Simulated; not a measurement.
Run report: WC, single-point calculation

System: WC (slab, 6 atoms in the cell).
Method: DFT, PBE, plane waves, PAW, no spin polarisation.

The structure derives from an entry of the Crystallography Open Database. Figures and captions count atoms from 1; the log counts them from 0 in places.

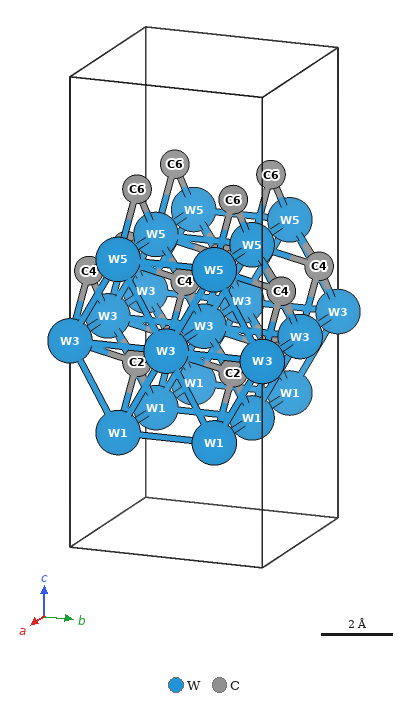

**Figure 1.** The structure as given in the input (ball-and-stick view of the 2 × 2 repeat of the cell, with the vacuum cut short, seen slightly off an axis; atoms are numbered from 1 in the order of the input). Near neighbours in the crystal (not all of them lie inside the picture): W has 2 C at 2.21 Å and 6 W at 2.85 to 2.92 Å; C has 6 W at 2.21 Å; W has 6 C at 2.21 Å and 8 W at 2.85 to 2.92 Å; W has 6 C at 2.21 Å and 6 W at 2.85 to 2.92 Å; C has 2 W at 2.21 Å.

Input:
```yaml
crystal:
  lattice:
    - [2.8470769657, 0.0, 0.0]
    - [0.0, 2.9217712149, 0.0]
    - [0.0, 0.0, 21.7475415897]
  atoms:
    - { symbol: W, position: [0.0, 0.5, 0.3448665666] }
    - { symbol: C, position: [0.5, 0.5, 0.4224332833] }
    - { symbol: W, position: [0.0, 0.0, 0.4612166416] }
    - { symbol: C, position: [0.5, 0.0, 0.5387833584] }
    - { symbol: W, position: [0.0, 0.5, 0.5775667167] }
    - { symbol: C, position: [0.5, 0.5, 0.6551334334] }
basis:
  ecutwfc: 420
  xc_grid: 2
kpoints:
  mp_grid: { grid: [12, 12, 1] }
hamiltonian:
  xc: pbe
scf:
  occupations: { method: gaussian, width: 0.1 }
output:
  forces: true
  eigenvalues: true
  stress: true
efield:
  axis: 3
  dipole_correction: true
  ramp_width: 0.04
```

Machine: 2 threads of Arm Neoverse V1, 24 GiB of memory available, shared host.

Run as:
```bash
dft run input.yaml --threads 2 --pin off --max-ram 5632MiB --backend cpu --events-out ev --progress --plain --runs-dir out
```

Output:
```
Engine: dft, aarch64-unknown-linux-gnu
Pseudopotentials: kind: paw
Pseudopotential: W, paw, valence charge 14, recommended cutoff 420 eV (normal), W.paw
Pseudopotential: C, paw, valence charge 4, recommended cutoff 420 eV (normal), C.paw
Functional definition: PBE
  parameter kappa = 0.804
  parameter beta = 0.06672455060314922
  exchange = pbe_x(kappa = kappa, mu = beta*pi^2/3)
  correlation = pbe_c(beta = beta)
Crystal: 6 atoms, lattice volume = 180.907 Å³
Basis set: ecut = 420 eV, 3525 PW (Γ), exchange–correlation on 40×40×300 points (8 copies of the dense FFT grid, shifted against one another)
Bands: 33, of which v1, the nominal top of the filled ones, is band 27 counted from 1 (26 counted from 0)
Symmetry: 4 space group operations
Space group: Pmm2 (ITA 25), of the structure as read, at distance tolerance 5.7e-5 Å
k-points: 49 of 144
Non-local potential: W, projectors of the file, l = 0: 3, l = 1: 2, l = 2: 2, l = 3: 1
Non-local potential: C, projectors of the file, l = 0: 2, l = 1: 2, l = 2: 1
PAW form: soft (Blöchl's): semilocal exchange-correlation on the pseudo side does not see the compensation charge
PAW one-centre angular grid: W, 590 points (default); XC on 64 Gauss nodes
PAW one-centre angular grid: C, 110 points (default); XC on 64 Gauss nodes
Initial density: superposition of atomic densities (neutral atoms: chi_scale 0, normalization atom), corrected by the library's trained network
Initial wavefunctions: pseudopotential atomic-orbital guess
Functional: x = pbe(κ = 0.804, μ = 0.2195149727645171), c = pbe(β = 0.06672455060314922)
SCF iter   1: F=—  HF=-31900.578598 eV  |F-HF|=—  |Δ(HF+E_count)|=         —  Δρ=1.62e-2  dr2=4.96e0  ethr=1.77e-3  p=-0.096 e·Å  D=-9.59e-2 V/Å  ΔV_dip=2.09 eV  dr2_dipole=1.52e0  V_vac-E_F(+/−)=7.45/5.36 eV  ⟨swp⟩=8.0  Hψ=8718  notcnv=0
efield: sawtooth ramp at fractional position 0.9800 (placed from the atoms, in the widest stretch of the axis that holds none; the zero of the levels goes with the place), width 0.0400; the density the first Hamiltonian is built on has a dipole p = -0.096 e·Å; the dipole correction subtracts the counter field D = -9.59e-2 V/Å, which shifts the + side's vacuum level by +2.09 eV against the − side's; the planar-averaged density in the ramp window peaks in size at 1.5e-4 e/Å³
preconditioner: auto → LDOS  [metal: Δε(μ)=0.028 eV  Ē_g=6.569 eV  σ=0.100 eV  W_gap=0.16  n_scr=30 (ndim 8)  ℏωp=15.1 eV  f_vac=0.535  D(μ)=2.89/eV (n_scr^D=10)  β→1.0]
SCF iter   2: F=—  HF=-31900.454932 eV  |F-HF|=—  |Δ(HF+E_count)|=   1.24e-1  Δρ=8.81e-3  dr2=1.37e0  ethr=1.77e-3  p=-0.091 e·Å  D=-9.15e-2 V/Å  ΔV_dip=1.99 eV  dr2_dipole=3.81e-1  V_vac-E_F(+/−)=6.70/4.71 eV  ⟨swp⟩=2.7  Hψ=2613  notcnv=0  defer=62
SCF iter   3: F=—  HF=-31900.403530 eV  |F-HF|=—  |Δ(HF+E_count)|=   5.14e-2  Δρ=3.04e-3  dr2=1.46e-1  ethr=1.77e-3  p=-0.096 e·Å  D=-9.62e-2 V/Å  ΔV_dip=2.09 eV  dr2_dipole=6.03e-2  V_vac-E_F(+/−)=6.94/4.85 eV  ⟨swp⟩=2.1  Hψ=1967  notcnv=0  defer=52
SCF iter   4: F=—  HF=-31900.406767 eV  |F-HF|=—  |Δ(HF+E_count)|=   3.24e-3  Δρ=1.37e-3  dr2=8.83e-3  ethr=2.71e-4  p=-0.095 e·Å  D=-9.49e-2 V/Å  ΔV_dip=2.06 eV  dr2_dipole=1.13e-3  V_vac-E_F(+/−)=6.84/4.78 eV  ⟨swp⟩=1.2  Hψ=1946  notcnv=0  defer=55
SCF iter   5: F=—  HF=-31900.405871 eV  |F-HF|=—  |Δ(HF+E_count)|=   8.96e-4  Δρ=5.80e-4  dr2=1.38e-3  ethr=1.64e-5  p=-0.096 e·Å  D=-9.57e-2 V/Å  ΔV_dip=2.08 eV  dr2_dipole=1.50e-4  V_vac-E_F(+/−)=6.85/4.76 eV  ⟨swp⟩=2.2  Hψ=2066  notcnv=0  defer=55
SCF iter   6: F=—  HF=-31900.405857 eV  |F-HF|=—  |Δ(HF+E_count)|=   1.36e-5  Δρ=3.19e-4  dr2=3.74e-4  ethr=2.55e-6  p=-0.096 e·Å  D=-9.65e-2 V/Å  ΔV_dip=2.10 eV  dr2_dipole=5.41e-5  V_vac-E_F(+/−)=6.85/4.75 eV  ⟨swp⟩=2.2  Hψ=2759  notcnv=0  defer=55
SCF iter   7: F=—  HF=-31900.405788 eV  |F-HF|=—  |Δ(HF+E_count)|=   6.92e-5  Δρ=1.00e-4  dr2=6.09e-5  ethr=6.92e-7  p=-0.097 e·Å  D=-9.65e-2 V/Å  ΔV_dip=2.10 eV  dr2_dipole=9.18e-6  V_vac-E_F(+/−)=6.84/4.74 eV  ⟨swp⟩=2.8  Hψ=2875  notcnv=0  defer=55
SCF iter   8: F=—  HF=-31900.405769 eV  |F-HF|=—  |Δ(HF+E_count)|=   1.91e-5  Δρ=2.26e-5  dr2=9.98e-6  ethr=1.13e-7  p=-0.097 e·Å  D=-9.67e-2 V/Å  ΔV_dip=2.10 eV  dr2_dipole=4.98e-6  V_vac-E_F(+/−)=6.84/4.74 eV  ⟨swp⟩=2.3  Hψ=2591  notcnv=0  defer=56
SCF iter   9: F=-31900.405769 eV  HF=-31900.405769 eV  |F-HF|=2.86e-8  |Δ(HF+E_count)|=   3.01e-7  Δρ=6.24e-6  dr2=9.29e-8  ethr=1.85e-10  p=-0.097 e·Å  D=-9.68e-2 V/Å  ΔV_dip=2.10 eV  dr2_dipole=2.62e-8  V_vac-E_F(+/−)=6.84/4.74 eV  ⟨swp⟩=14.0  Hψ=10355  notcnv=0
SCF 1 converged in 9 iterations: F = -31900.405769 eV  dr2 = 9.29e-8
  greatest PAW one-centre occupation: 1.000 electrons in one spin orbital (limit 2), on the W atom at site 4 (counted from 0), in its partial waves of l = 0
```

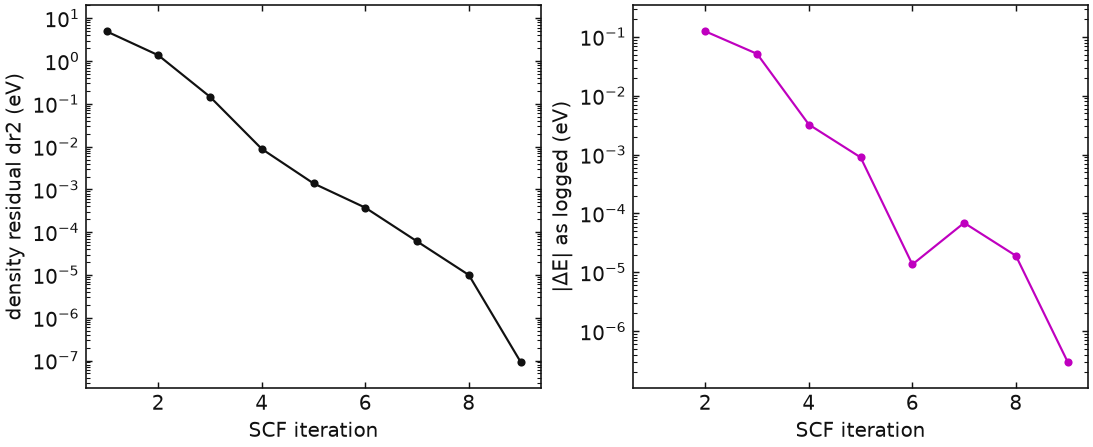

**Figure 2.** Convergence of the self-consistent field: density residual dr2 and size of the energy change against the SCF iteration. The residual falls at every step.

```
SCF converged after 9 iterations
Free energy (F): -31900.405769 eV
Harris-Foulkes:  -31900.405769 eV  (|F-HF|=2.86e-8)
Internal energy: -31900.378906 eV  (E = F + TS)
E sigma→0 (E₀):  -31900.392338 eV
Entropy (-TS):   -0.026863 eV (-4.477 meV/atom)
Fermi energy:    3.462886 eV
Dipole field:    D = -0.096979 V/Å  (p = -0.096956 e·Å, saw-weighted, corrected)
Work function:   Φ+ = 6.8466 eV   Φ− = 4.7375 eV
Levels:          The Fermi level and band energies are counted from a zero that moves with the ramp; work functions are not
--- Per-component energies (eV) ---
  E_band       = -1085.906339
  E_kinetic    = 1598.928130
  E_local      = -50290.066249  (includes V_loc(G=0)·N_el)
  E_nonlocal   = 81.733880
  E_hartree    = 24401.757793
  E_xc         = -938.275383
  E_vxc        = -886.088605  (∫ρ·V_xc dr)
  E_paw        = -25982.245597  (= ΣΔE_a)
  E_vpaw       = -391.468625  (= ΣTr[D̂ρ^β])
  E_aug_tail   = -0.000158  (compensation charges beyond the density's cutoff)
  E_efield     = 0.004701  (sawtooth field / dipole correction)
  E_vefield    = -2.444495  (∫n·V_field dr)
  E_ewald      = 19227.783976
  E_smearing   = -0.026863  (= −TS)
  E_closure    = -0.000000  (closes the sum)
  Σ components = -31900.405769   (vs F -31900.405769, Δ=0.00e0)
--- Forces (eV/Å), atoms counted from 1 ---
  atom   1  W      0.00000000     0.00000000     1.16793542
  atom   2  C      0.00000000     0.00000000    -0.97295863
  atom   3  W      0.00000000     0.00000000    -0.32635593
  atom   4  C      0.00000000     0.00000000    -0.20977783
  atom   5  W      0.00000000     0.00000000     2.57378317
  atom   6  C      0.00000000     0.00000000    -2.23272002
  max |Σ_I F_I| component: 9.38e-5 eV/Å
--- Stress (GPa, compression-positive) ---
       -5.792366       0.000000       0.000000
        0.000000      -5.051358       0.000000
        0.000000       0.000000      -4.776047
  P = ⅓ Tr σ = -5.2066 GPa (-52.066 kbar)
--- Band table (eV; the first three rows and the last of 49) ---
  k-point 0: bands = ["-70.7143", "-70.5889", "-70.4089", "-35.2294", "-34.8890", "-34.6748", "-34.6294", "-34.5830", "-34.5710", "-34.5290", "-34.5263", "-34.3892", "-10.4979", "-9.0277", "-6.2849", "-3.7339", "-1.8678", "-0.5947", "-0.1691", "0.2181", "0.2254", "0.5423", "0.8292", "1.6249", "1.8568", "2.8328", "3.3579", "4.0601", "4.8283", "5.8304", "6.0218", "6.2901", "6.6642"]
  k-point 1: bands = ["-70.7125", "-70.5871", "-70.4071", "-35.2210", "-34.8949", "-34.7052", "-34.6252", "-34.6216", "-34.5689", "-34.5622", "-34.5224", "-34.3859", "-10.3732", "-8.9222", "-6.2513", "-3.6138", "-1.8614", "-0.6335", "-0.1436", "0.2237", "0.2551", "0.5298", "0.8577", "1.5268", "1.8551", "2.9314", "3.4179", "3.8919", "4.5644", "5.5649", "5.8748", "6.0724", "6.5959"]
  k-point 2: bands = ["-70.7077", "-70.5822", "-70.4022", "-35.1995", "-34.9242", "-34.7826", "-34.7067", "-34.6508", "-34.6136", "-34.5633", "-34.5224", "-34.3767", "-10.0173", "-8.6313", "-6.1640", "-3.3060", "-1.8966", "-0.9558", "-0.0807", "0.1999", "0.2699", "0.6816", "1.0768", "1.2325", "1.9744", "3.1572", "3.5433", "3.5675", "4.0871", "5.0946", "5.6049", "5.8724", "6.2131"]
  k-point 48: bands = ["-70.6521", "-70.5240", "-70.3444", "-35.2166", "-35.1659", "-35.1526", "-35.0862", "-35.0010", "-34.9939", "-34.8816", "-34.6804", "-34.4795", "-7.8623", "-7.7869", "-4.8400", "-2.7283", "-2.6891", "-2.5757", "-1.9852", "-0.7694", "-0.0547", "0.5354", "1.5715", "1.6447", "3.2355", "3.3776", "3.4408", "4.7434", "5.3564", "6.2143", "6.3753", "8.3229", "8.4015"]
```

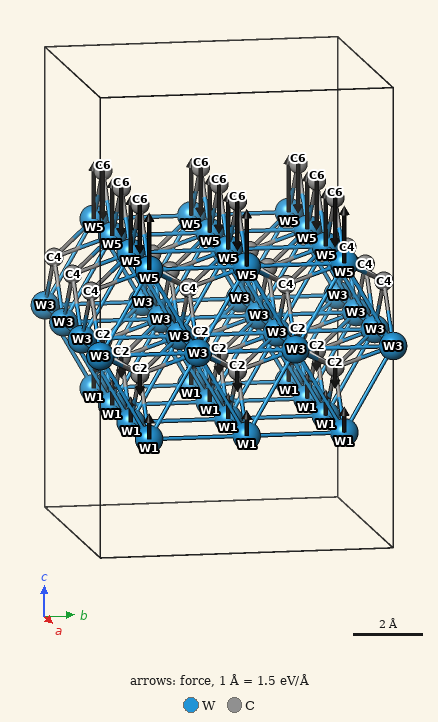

**Figure 3.** Forces on the atoms as black arrows (ball-and-stick view of the 3 × 3 repeat of the cell, with the vacuum cut short, seen slightly off an axis; atoms are numbered from 1 in the order of the input). The largest act on W5 (2.57 eV/Å); C6 (2.23 eV/Å); W1 (1.17 eV/Å); C2 (0.97 eV/Å). The geometry is not a stationary point of this energy.

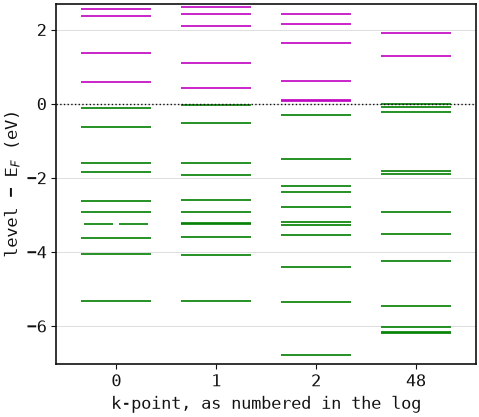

**Figure 4.** Kohn–Sham levels near the Fermi level (dotted) at the few k-points that the log prints; levels within 0.02 eV of each other stand side by side. The system is metallic on the full mesh.

Key numbers:

```tsv
quantity	value
outcome	converged
electrons treated	54
free energy	−31900.4058 eV
Fermi energy	3.463 eV
gap on the k-point mesh	none (metallic)
largest force (length of the vector)	2.574 eV/Å
wall time	16 s (CPU time 32 s)
peak memory	0.5 GiB
```

Remarks:

Settings chosen away from the usual ones: basis.xc_grid set to 2. Spin–orbit coupling is left out, which matters for W.
